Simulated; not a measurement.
# Li3Ag (Fm-3m): charge-density difference against the sublattices from a Python script

A script is to give a charge-density difference against the sublattices; the system is Li3Ag (Fm-3m).

Computed with an electronic-structure code, driven from Python. Level of theory: DFT PBEsol, plane waves, PAW.

## 1. The structure

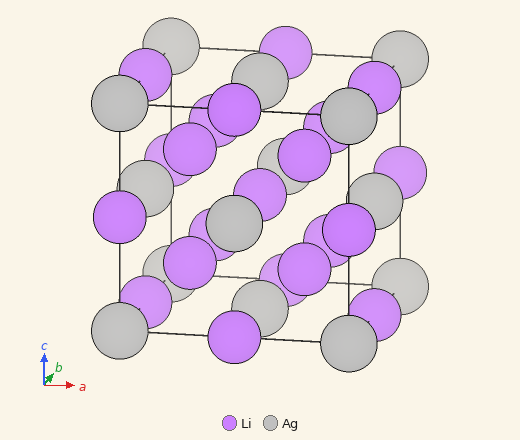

The structure that the script starts from, seen slightly off an axis (lithium purple, silver light grey). The cell is the conventional one. Atoms on cell faces are repeated.

The script holds or builds the structure itself.

## 2. The code

The input, run_drho.py:

```python
"""Density of Li3Ag less that of its sublattices."""

import dft as az
import numpy as np

VECTORS = np.array([
    [0.0, 3.20195, 3.20195],
    [3.20195, 0.0, 3.20195],
    [3.20195, 3.20195, 0.0],
])
SITES = [
    ("Li", (0.25, 0.25, 0.25)),
    ("Li", (0.75, 0.75, 0.75)),
    ("Li", (0.5, 0.5, 0.5)),
    ("Ag", (0.0, 0.0, 0.0)),
]


def build(cell):
    crystal = az.Crystal(lattice=az.Lattice.of(cell))
    for symbol, position in SITES:
        crystal = crystal.atom(symbol, position)
    return crystal


def main() -> None:
    # same cell, cutoff and mesh for the crystal and its parts
    def solve(crystal):
        return (
            crystal.calculation()
            .functional(az.Functional.PBESOL)
            .scf(extra_bands=6)
            .occupations("cold", width=0.1)
            .basis(460, grid_basis="typed")
            .kpoints(6, 6, 6)
            .density()
            .run(threads=1)
        )


    whole = solve(build(VECTORS))
    difference = whole.density().channels[0].density_e_per_ang3.copy()
    binding = whole.report["free_energy_ev"]
    for element in ["Li", "Ag"]:
        part = az.Crystal(lattice=az.Lattice.of(VECTORS))
        for symbol, position in SITES:
            if symbol == element:
                part = part.atom(symbol, position)
        alone = solve(part)
        difference -= alone.density().channels[0].density_e_per_ang3
        binding -= alone.report["free_energy_ev"]
        print(f"{element} sublattice: {alone.report['n_electrons']:g} electrons, {alone.report['n_iterations']} iterations")

    voxel = abs(np.linalg.det(VECTORS)) / difference.size
    print(f"energy of the crystal less its unpolarised sublattices: {binding / len(SITES):.4f} eV/atom")
    print(f"net charge of the difference {difference.sum() * voxel:.5f} e, charge moved {0.5 * np.abs(difference).sum() * voxel:.3f} e")
    print(f"extremes {difference.min():.4f} and {difference.max():.4f} e/A^3")
    for (symbol, position) in SITES:
        index = tuple(int(round(p * n)) % n for p, n in zip(position, difference.shape))
        print(f"  change of the pseudo-density at the grid point nearest {symbol}: {difference[index]:+.4f} e/A^3")


if __name__ == "__main__":
    main()
```

## 3. What the engine is handed

The package turns the script's settings into the engine's input (first run):

```yaml
crystal:
  lattice:
    - [0.0, 3.20195, 3.20195]
    - [3.20195, 0.0, 3.20195]
    - [3.20195, 3.20195, 0.0]
  atoms:
    - { symbol: Li, position: [0.25, 0.25, 0.25] }
    - { symbol: Li, position: [0.75, 0.75, 0.75] }
    - { symbol: Li, position: [0.5, 0.5, 0.5] }
    - { symbol: Ag, position: [0.0, 0.0, 0.0] }
basis:
  ecutwfc: 460.0
  fft_grid_basis: typed
kpoints:
  mp_grid:
    grid: [6, 6, 6]
hamiltonian:
  xc: pbesol
scf:
  n_extra_bands: 6
  occupations:
    method: cold
    width: 0.1
output:
  write_density: true
```

## 4. Running it

Launch:

```sh
> python run_drho.py
```

What it wrote:

```text
Li sublattice: 9 electrons, 5 iterations
Ag sublattice: 19 electrons, 5 iterations
energy of the crystal less its unpolarised sublattices: -0.9383 eV/atom
net charge of the difference 0.00000 e, charge moved 0.357 e
extremes -0.1084 and 0.0246 e/A^3
  change of the pseudo-density at the grid point nearest Li: -0.0086 e/A^3
  change of the pseudo-density at the grid point nearest Li: -0.0086 e/A^3
  change of the pseudo-density at the grid point nearest Li: -0.0257 e/A^3
  change of the pseudo-density at the grid point nearest Ag: -0.0137 e/A^3
```

Wall time 3.2 s (1 thread of Arm Neoverse V1, shared host); peak memory 0.37 GiB.

## 5. What changed from run to run

The engine's inputs for the other runs:

Run 2, against run 1:

```diff
@@ -10 +9,0 @@
-    - { symbol: Ag, position: [0.0, 0.0, 0.0] }
```

Run 3, against run 1:

```diff
@@ -7,3 +6,0 @@
-    - { symbol: Li, position: [0.25, 0.25, 0.25] }
-    - { symbol: Li, position: [0.75, 0.75, 0.75] }
-    - { symbol: Li, position: [0.5, 0.5, 0.5] }
```

## 6. The engine's runs

The 3 runs, in the order started:

```
run           system  energy (eV/atom)  volume (Å³/atom)  SCF cycles  CPU time (s)
  1  Li3Ag (4 atoms)        -2032.9343             16.41           6           1.1
  2     Li (3 atoms)         -202.7560             21.89           5          0.59
  3      Ag (1 atom)        -7519.7162             65.66           5          0.77
```

Energies are free energies F = E - TS of the smeared occupations. Totals carry meaning only in balanced differences at one level of theory.

## 7. What came out

| quantity | value |
| --- | --- |
| charge moved | 0.357 e |
| crystal less its sublattices | -0.9383 eV/atom |
| runs compared | 3 |

**Reading.** All 3 runs converged, in 5 to 6 cycles. What to keep in mind:
- The settings weren't tested for convergence.
- The mesh is modest for a metal, so energies are good to some meV an atom at best, and derived values to several per cent.
- Densities and potentials on the grid are those of the valence electrons, and inside the cores they hang on the potentials used.
- The structure comes from a database of computed cells and needn't be a stable or known phase.
- The fields are smooth valence densities, so values at the nuclei aren't all-electron ones; the sublattices are artificial, unpolarised references.
